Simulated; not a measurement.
# Cost against accuracy in the optics of C

Aim: to see which settings the spectrum of C depends on, and what each costs.

Main program and level: unnamed code; DFT, PBE, plane-wave PAW, default files, scalar-relativistic, independent-particle optical response without local fields.

In doubt: masses and optical values from hybrid runs of this build are listed as unsure, which bears on optical spectra.

## 1. Set-up

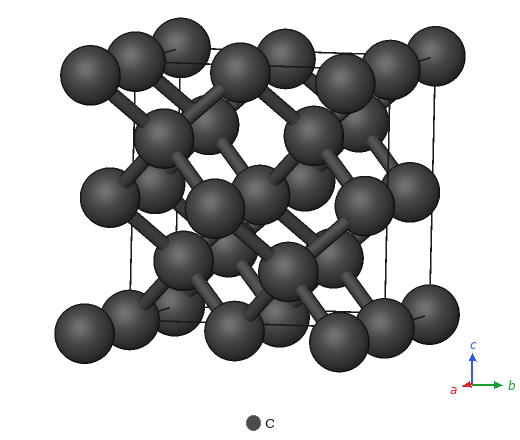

Start, viewed slightly off an axis; carbon dark grey. 2×1×1 cells are drawn. This picture shows the conventional cell, with its axes. Bonds to atoms that aren't drawn are left out. Some periodic images of atoms are drawn too.

Coordinates:

```cif
data_structure
_symmetry_space_group_name_H-M 'P 1'
_symmetry_Int_Tables_number 1
_cell_length_a 2.5221
_cell_length_b 2.5221
_cell_length_c 2.5221
_cell_angle_alpha 60.000
_cell_angle_beta 60.000
_cell_angle_gamma 60.000
_cell_volume 11.34
loop_
_atom_site_label
_atom_site_type_symbol
_atom_site_fract_x
_atom_site_fract_y
_atom_site_fract_z
_atom_site_occupancy
C1 C 0.75000 0.75000 0.75000 1
C2 C 0.50000 0.50000 0.50000 1
```

## 2. Spectrum

With the density converged, the vertical transitions are summed over the zone.

File input.yaml:

```yaml
crystal:
  lattice:
    - [0.0, 1.78337, 1.78337]
    - [1.78337, 0.0, 1.78337]
    - [1.78337, 1.78337, 0.0]
  atoms:
    - { symbol: C, position: [0.75, 0.75, 0.75] }
    - { symbol: C, position: [0.5, 0.5, 0.5] }
kpoints:
  mp_grid: { grid: [11, 11, 11] }
scf:
  occupations: { method: fixed }
hamiltonian:
  xc: pbe
  pseudopotentials: { kind: paw }
output:
  optics:
    e_range: [0, 20]
    de: 0.05
    sigma: 0.1
    nscf_kmesh: { grid: [14, 14, 14] }
    bands: { spectra_wanted_up_to: 20 }
```

Started as:

```console
$ dft run input.yaml --threads 4 --pin off --max-ram 8192MiB --backend cpu --events-out ev --progress --plain --runs-dir out
```

Numbers of over 12 decimals in the logs are rounded to 6 here.

The log of the run:

```text
[...]
Crystal: 2 atoms, lattice volume = 11.344 Å³
Basis set: ecut = 420 eV, 229 PW (Γ)
Bands: 8, of which v1, the nominal top of the filled ones, is band 4 counted from 1 (3 counted from 0)
[...]
Space group: Fd-3m (ITA 227), of the structure as read, at distance tolerance 2.2e-5 Å
k-points: 56 of 1331
[...]
preconditioner: auto → none  [insulator: Δε(μ)=4.144 eV  Ē_g=19.632 eV  n_scr=0 (ndim 8)  ℏωp=31.2 eV  f_vac=0.000  ε∞_Penn≈3.5]
[...]
SCF 1 converged in 7 iterations: F = -501.615474 eV  dr2 = 3.01e-13
[...]
SCF converged after 7 iterations
Free energy (F): -501.615474 eV
[...]
Fermi energy:    13.316472 eV
[...]
(head of the table of spectra)
# eps_inf(xx yy zz) = 5.957210 5.957210 5.957210
# eps_inf_bands = all
# eps_inf_summed_bands(xx yy zz) = 5.927875 5.927875 5.927875
# eps_inf_completed(xx yy zz) = 5.957210 5.957210 5.957210
# k_sum = mesh_cells
# eps2_relative_error = 0.0013
# eps_inf_relative_error = 0.0041
# f_sum_n_eff(xx yy zz) = 6.918319 6.918319 6.918319 of n_electrons = 8.000000
# f_sum_n_eff_momentum_only(xx yy zz) = 7.626232 7.626232 7.626232
# n_bands = 13
# n_bands_set_by = photon_energy
# valid_up_to_ev = 27.185356
# evaluated_top_ev = 60.500000
# all_electron_strengths = true
# band_completion = completed
# lanczos_steps = 4
# wanted_up_to_ev = 20.000000
# change_inside_cells = 0.0002 (estimated)
```

The job ended after 2 s (4 threads of Arm Neoverse V2, shared host; peak memory 0.47 GiB).

This step gave:

| Quantity | Value |
| --- | --- |
| electronic dielectric constant ε∞, mean over x, y and z (by symmetry where fewer were run) | 5.957 |
| absorption onset, first axis (α over 10⁴ cm⁻¹, or the direct gap if that lies higher) | 5.594 eV |
| main peak of Im epsilon, first axis | 11.11 eV |
| least direct gap on the mesh | 5.594 eV |
| bands summed | 13 |
| spectra valid up to | 27.19 eV |
| program's estimate of the k-sum error in Im epsilon | 0.13 % |
| electrons in the f-sum | 6.918 |

The Im ε, any direction has structure finer than the step of the table below, so its rows give means over 2 eV, whole bins alone (the curve runs from 0 to 20 eV). Peaks (eV: height): 11.1: 33.9.

The Im ε, any direction by photon energy; means over each step:

| photon energy (eV) | Im ε, any direction |
| --- | --- |
| 4 | 0 |
| 6 | 1.56 |
| 8 | 4.05 |
| 10 | 8.92 |
| 12 | 14.8 |
| 14 | 5.65 |
| 16 | 3.36 |
| 18 | 1.83 |

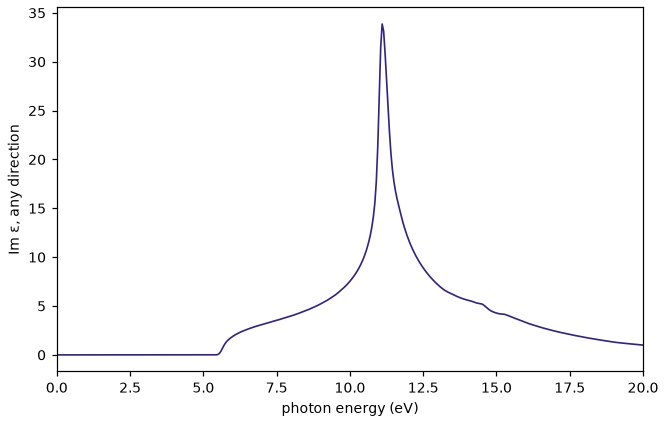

Im ε, any direction, plotted against photon energy.

## 3. Base functional on a coarse mesh, 11×11×11

A hybrid is affordable only on a coarse mesh and without interpolation, so the base functional is run as a yardstick in that way too.

input.yaml, the sections that differ from step 2:

```yaml
kpoints:
  mp_grid: { grid: [8, 8, 8] }
scf:
  occupations: { method: fixed }
  n_extra_bands: 12
output:
  optics:
    e_range: [0, 15]
    de: 0.05
    sigma: 0.2
    nscf_kmesh: { grid: [11, 11, 11] }
    kdotp_interpolation: "off"
    bands: scf
# crystal, hamiltonian: as in step 2
```

The log of the run:

```text
[...]
Crystal: 2 atoms, lattice volume = 11.344 Å³
Basis set: ecut = 420 eV, 229 PW (Γ)
Bands: 16, of which v1, the nominal top of the filled ones, is band 4 counted from 1 (3 counted from 0)
[...]
k-points: 29 of 512
[...]
SCF 1 converged in 8 iterations: F = -501.614618 eV  dr2 = 7.18e-13
[...]
SCF converged after 8 iterations
Free energy (F): -501.614618 eV
[...]
Fermi energy:    13.316851 eV
[...]
(head of the table of spectra)
# eps_inf(xx yy zz) = 5.946831 5.946831 5.946831
# eps_inf_bands = summed_by_request
# eps_inf_summed_bands(xx yy zz) = 5.946831 5.946831 5.946831
# k_sum = mesh_points (output.optics.kdotp_interpolation: off)
# eps_inf_relative_error = 0.0149
# f_sum_n_eff(xx yy zz) = 7.188318 7.188318 7.188318 of n_electrons = 8.000000
# f_sum_n_eff_momentum_only(xx yy zz) = 7.803387 7.803387 7.803387
# n_bands = 16
# valid_up_to_ev = 43.018984
# evaluated_top_ev = 69.650000
# all_electron_strengths = true
```

It took 0.54 s on 4 threads; peak memory 0.23 GiB.

Read-outs, printed or worked out from the files:

```
electronic dielectric constant ε∞, mean over x, y and z (by symmetry where fewer were run) : 5.947
bands summed                                                                               : 16
spectra valid up to                                                                        : 43.02 eV
electrons in the f-sum                                                                     : 7.188
```

The sum runs over mesh points 0.28 Å⁻¹ apart with no interpolation, so peaks are partly noise of the mesh and static values carry its error.

The runs together. Im ε against photon energy; read off at these points:

| photon energy (eV) | base run | base functional on a coarse mesh, 11×11×11 |
| --- | --- | --- |
| 5.0 | 0 | 1.8e-4 |
| 6.0 | 1.89 | 0.0584 |
| 7.0 | 3.11 | 0.968 |
| 8.0 | 4.00 | 3.88 |
| 9.0 | 5.22 | 4.14 |
| 10.0 | 7.54 | 7.45 |
| 11.0 | 26.5 | 33.8 |
| 12.0 | 11.8 | 7.40 |
| 12.6 | 8.49 | 23.4 |
| 13.0 | 7.18 | 7.86 |
| 14.0 | 5.61 | 3.82 |
| 15.0 | 4.28 | 3.86 |
| 16.0 | 3.32 | - |
| 17.0 | 2.43 | - |
| 18.0 | 1.80 | - |
| 19.0 | 1.31 | - |
| 20.0 | 1.00 | - |

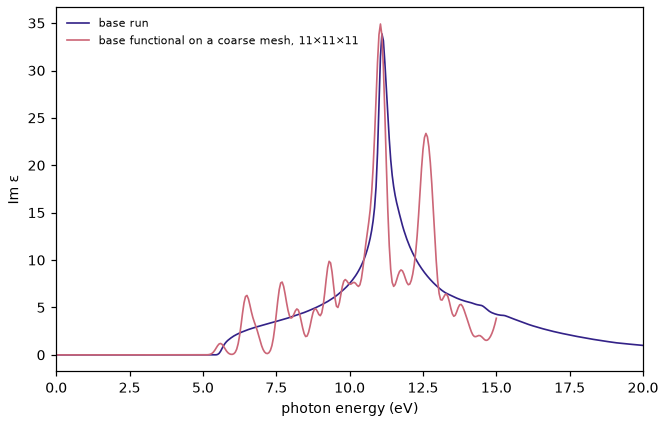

Im ε against photon energy.

ε∞ hardly moves (5.957 to 5.947) and the least direct gap stays at 5.59 eV, in 27 % of the base run's time. The lines are 0.2 eV wide here and 0.1 eV there, which moves peaks by itself. This run lacks the estimate for the higher bands; the summed bands alone gave 5.93 in the other.

## 4. Hybrid HSE06

A hybrid functional mixes in exact exchange, which opens the gap towards quasiparticle values at a higher cost.

This step: DFT, HSE06, plane-wave PAW, default files, scalar-relativistic, independent-particle optical response without local fields.

input.yaml, the sections that differ from step 3:

```yaml
hamiltonian:
  xc: hse06
  pseudopotentials: { kind: paw }
output:
  optics:
    e_range: [0, 15]
    de: 0.05
    sigma: 0.2
    nscf_kmesh: { grid: [12, 12, 12] }
    bands: scf
# crystal, kpoints, scf: as in step 3
```

The log of the run:

```text
[...]
Crystal: 2 atoms, lattice volume = 11.344 Å³
Basis set: ecut = 420 eV, 229 PW (Γ)
Bands: 16, of which v1, the nominal top of the filled ones, is band 4 counted from 1 (3 counted from 0)
[...]
k-points: 29 of 512
[...]
SCF 3 converged in 6 iterations: F = -501.762052 eV  dr2 = 1.41e-12
[...]
SCF 4 converged in 3 iterations: F = -501.762052 eV  dr2 = 4.75e-12
[...]
Free energy (F): -501.762052 eV
[...]
Fermi energy:    12.697033 eV
[...]
(head of the table of spectra)
# eps_inf(xx yy zz) = 5.140461 5.140461 5.140461
# eps_inf_bands = summed_by_request
# eps_inf_summed_bands(xx yy zz) = 5.140461 5.140461 5.140461
# k_sum = mesh_points (a hybrid's exchange is known at the k-points alone)
# f_sum_n_eff(xx yy zz) = 8.019305 8.019305 8.019305 of n_electrons = 8.000000
# f_sum_n_eff_momentum_only(xx yy zz) = 6.989729 6.989729 6.989729
# n_bands = 16
# valid_up_to_ev = 27.388590
# evaluated_top_ev = 74.400000
# all_electron_strengths = true
```

It took 4.1 min on 4 threads; peak memory 0.52 GiB.

Read-outs, printed or worked out from the files:

| Property | Result |
| --- | --- |
| electronic dielectric constant ε∞, mean over x, y and z (by symmetry where fewer were run) | 5.140 |
| least direct gap on the mesh | 6.977 eV |
| spectra valid up to | 27.39 eV |
| electrons in the f-sum | 8.019 |

The sum runs over mesh points 0.25 Å⁻¹ apart with no interpolation, so peaks are partly noise of the mesh and static values carry its error.

The Im ε has structure finer than the step of the table below, so its rows give means over 1 eV, whole bins alone (the curve runs from 0 to 15 eV). Peaks (eV: height): yardstick 6.5: 6.27, 7.7: 7.68, 9.3: 9.87, 11.1: 34.9, 12.6: 23.4; hybrid HSE06 7.8: 4.62, 8.9: 5.47, 12.0: 12.8, 12.8: 28.6, 14.2: 19.8.

The runs together. Table of Im ε by photon energy; means over each step:

| photon energy (eV) | yardstick | hybrid HSE06 |
| --- | --- | --- |
| 4 | 0 | 0 |
| 5 | 0.110 | 0 |
| 6 | 1.65 | 1.2e-4 |
| 7 | 2.30 | 0.340 |
| 8 | 4.91 | 2.28 |
| 9 | 5.56 | 3.66 |
| 10 | 7.27 | 3.69 |
| 11 | 20.1 | 5.05 |
| 12 | 10.2 | 9.25 |
| 13 | 12.1 | 16.5 |
| 14 | 3.51 | 14.6 |

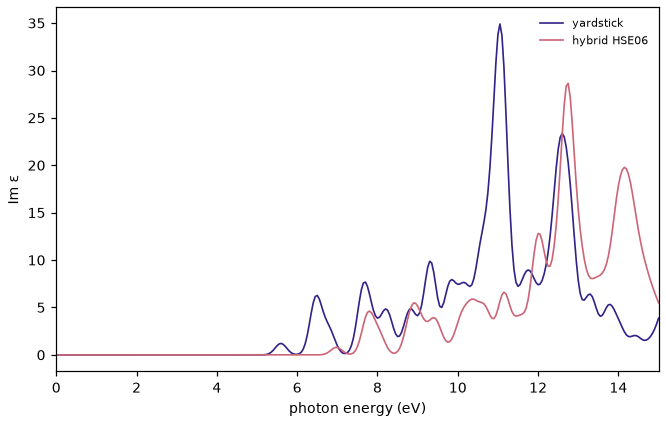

Im ε, plotted against photon energy.

Against “base functional on a coarse mesh, 11×11×11”: ε∞ goes from 5.95 to 5.14 and the least direct gap goes from 5.59 to 6.98 eV, at 456 times that run's time.

## 5. Functional r2SCAN

r2SCAN is a meta-GGA; through the kinetic-energy density it tends to open gaps somewhat over a GGA.

This step: DFT, r2SCAN, plane-wave PAW, default files, scalar-relativistic, independent-particle optical response without local fields.

File input.yaml:

```yaml
crystal:
  lattice:
    - [0.0, 1.78337, 1.78337]
    - [1.78337, 0.0, 1.78337]
    - [1.78337, 1.78337, 0.0]
  atoms:
    - { symbol: C, position: [0.75, 0.75, 0.75] }
    - { symbol: C, position: [0.5, 0.5, 0.5] }
kpoints:
  mp_grid: { grid: [11, 11, 11] }
scf:
  occupations: { method: fixed }
hamiltonian:
  xc: r2scan
  pseudopotentials: { kind: paw }
output:
  optics:
    e_range: [0, 20]
    de: 0.05
    sigma: 0.1
    nscf_kmesh: { grid: [14, 14, 14] }
    bands: { spectra_wanted_up_to: 20 }
```

The log of the run:

```text
[...]
Crystal: 2 atoms, lattice volume = 11.344 Å³
Basis set: ecut = 500 eV, 283 PW (Γ), exchange–correlation on 80×80×80 points (64 copies of the dense FFT grid, shifted against one another)
Bands: 8, of which v1, the nominal top of the filled ones, is band 4 counted from 1 (3 counted from 0)
[...]
k-points: 56 of 1331
[...]
SCF 1 converged in 7 iterations: F = -503.111044 eV  dr2 = 7.86e-12
[...]
SCF converged after 7 iterations
Free energy (F): -503.111044 eV
[...]
Fermi energy:    13.288436 eV
[...]
(head of the table of spectra)
# eps_inf(xx yy zz) = 5.717960 5.717960 5.717960
# eps_inf_bands = all
# eps_inf_summed_bands(xx yy zz) = 5.690318 5.690318 5.690318
# eps_inf_completed(xx yy zz) = 5.717960 5.717960 5.717960
# k_sum = mesh_cells
# eps2_relative_error = 0.0014
# eps_inf_relative_error = 0.0043
# f_sum_n_eff(xx yy zz) = 7.248870 7.248870 7.248870 of n_electrons = 8.000000
# f_sum_n_eff_momentum_only(xx yy zz) = 7.300521 7.300521 7.300521
# n_bands = 13
# n_bands_set_by = photon_energy
# valid_up_to_ev = 28.506500
# evaluated_top_ev = 63.250000
# all_electron_strengths = true
# band_completion = completed
# lanczos_steps = 4
# wanted_up_to_ev = 20.000000
# change_inside_cells = 0.0002 (estimated)
```

Run time: 2.7 s. Hardware: 4 threads; peak memory 0.52 GiB.

This step gave:

```
electronic dielectric constant ε∞, mean over x, y and z (by symmetry where fewer were run) : 5.718
absorption onset, first axis (α over 10⁴ cm⁻¹, or the direct gap if that lies higher)      : 5.880 eV
main peak of Im epsilon, first axis                                                        : 11.71 eV
least direct gap on the mesh                                                               : 5.880 eV
bands summed                                                                               : 13
spectra valid up to                                                                        : 28.51 eV
program's estimate of the k-sum error in Im epsilon                                        : 0.14 %
electrons in the f-sum                                                                     : 7.249
```

The Im ε has structure finer than the step of the table below, so its rows give means over 1 eV, whole bins alone (the curve runs from 0 to 20 eV). Peaks (eV: height): base run 11.1: 33.9; functional r2SCAN 11.7: 32.8.

The runs together. Table of Im ε by photon energy; means over each step:

| photon energy (eV) | base run | functional r2SCAN |
| --- | --- | --- |
| 5 | 0.00174 | 0 |
| 6 | 1.68 | 0.910 |
| 7 | 3.10 | 2.62 |
| 8 | 4.01 | 3.45 |
| 9 | 5.26 | 4.40 |
| 10 | 7.73 | 5.94 |
| 11 | 20.7 | 10.1 |
| 12 | 12.3 | 20.9 |
| 13 | 7.30 | 9.28 |
| 14 | 5.64 | 6.28 |
| 15 | 4.40 | 5.11 |
| 16 | 3.34 | 3.92 |
| 17 | 2.44 | 2.97 |
| 18 | 1.81 | 2.22 |
| 19 | 1.32 | 1.68 |

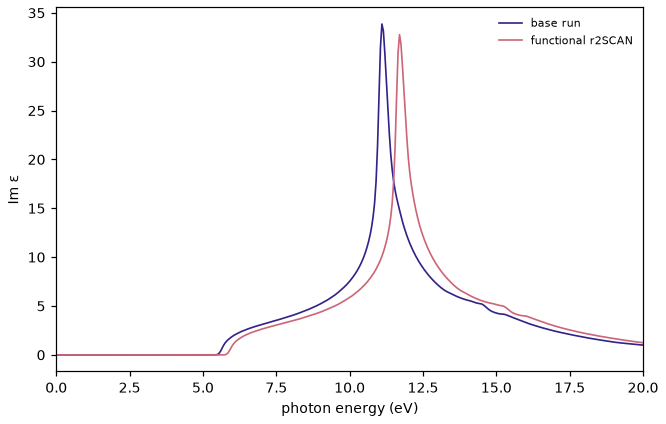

Im ε against photon energy.

ε∞ goes from 5.96 to 5.72, the least direct gap goes from 5.59 to 5.88 eV, the onset goes from 5.59 to 5.88 eV and the main peak goes from 11.1 to 11.7 eV, at 1.4 times the base run's time.

## 6. Functional LDA

The cell stays as it is, so only the potential changes with the functional.

This step: DFT, LDA, plane-wave PAW, default files, scalar-relativistic, independent-particle optical response without local fields.

Changes to input.yaml since step 5:

```diff
@@ -13,3 +13,3 @@
 hamiltonian:
-  xc: r2scan
+  xc: lda
   pseudopotentials: { kind: paw }
```

The log of the run:

```text
[...]
Crystal: 2 atoms, lattice volume = 11.344 Å³
Basis set: ecut = 420 eV, 229 PW (Γ)
Bands: 8, of which v1, the nominal top of the filled ones, is band 4 counted from 1 (3 counted from 0)
[...]
k-points: 56 of 1331
[...]
SCF 1 converged in 6 iterations: F = -485.971363 eV  dr2 = 5.48e-12
[...]
SCF converged after 6 iterations
Free energy (F): -485.971363 eV
[...]
Fermi energy:    13.062110 eV
[...]
(head of the table of spectra)
# eps_inf(xx yy zz) = 5.987695 5.987695 5.987695
# eps_inf_bands = all
# eps_inf_summed_bands(xx yy zz) = 5.957742 5.957742 5.957742
# eps_inf_completed(xx yy zz) = 5.987695 5.987695 5.987695
# k_sum = mesh_cells
# eps2_relative_error = 0.0013
# eps_inf_relative_error = 0.0041
# f_sum_n_eff(xx yy zz) = 6.906073 6.906073 6.906073 of n_electrons = 8.000000
# f_sum_n_eff_momentum_only(xx yy zz) = 7.616235 7.616235 7.616235
# n_bands = 13
# n_bands_set_by = photon_energy
# valid_up_to_ev = 26.949735
# evaluated_top_ev = 60.300000
# all_electron_strengths = true
# band_completion = completed
# lanczos_steps = 4
# wanted_up_to_ev = 20.000000
# change_inside_cells = 0.0003 (estimated)
```

Wall time 1.9 s (4 threads); peak memory 0.47 GiB.

Numbers from this step:

```
electronic dielectric constant ε∞, mean over x, y and z (by symmetry where fewer were run) : 5.988
absorption onset, first axis (α over 10⁴ cm⁻¹, or the direct gap if that lies higher)      : 5.539 eV
main peak of Im epsilon, first axis                                                        : 11.05 eV
least direct gap on the mesh                                                               : 5.539 eV
spectra valid up to                                                                        : 26.95 eV
program's estimate of the k-sum error in Im epsilon                                        : 0.13 %
electrons in the f-sum                                                                     : 6.906
```

The Im ε has structure finer than the step of the table below, so its rows give means over 2 eV, whole bins alone (the curve runs from 0 to 20 eV). Peaks (eV: height): base run 11.1: 33.9; functional LDA 11.1: 34.3.

The runs together. The Im ε by photon energy; means over each step:

| photon energy (eV) | base run | functional LDA |
| --- | --- | --- |
| 4 | 0 | 0 |
| 6 | 1.56 | 1.66 |
| 8 | 4.05 | 4.10 |
| 10 | 8.92 | 9.67 |
| 12 | 14.8 | 14.1 |
| 14 | 5.65 | 5.58 |
| 16 | 3.36 | 3.35 |
| 18 | 1.83 | 1.81 |

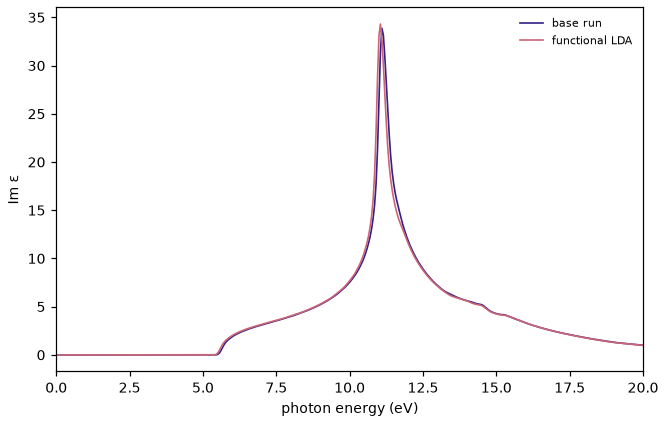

Im ε, plotted against photon energy.

ε∞ goes from 5.96 to 5.99, the least direct gap goes from 5.59 to 5.54 eV, the onset goes from 5.59 to 5.54 eV and the main peak goes from 11.1 to 11.0 eV, at about the same cost.

(Continued in part 2 of 2.)

[Logs are printed without paths, hosts, clocks, repeated set-up lines and the standing remarks that a program may print on its own settings, such as how far it seeks lower states.]

[Hosts, paths, dates, database ids (printed as entryN), source tags and the programs' standing remarks are cut or masked in the printed files.]
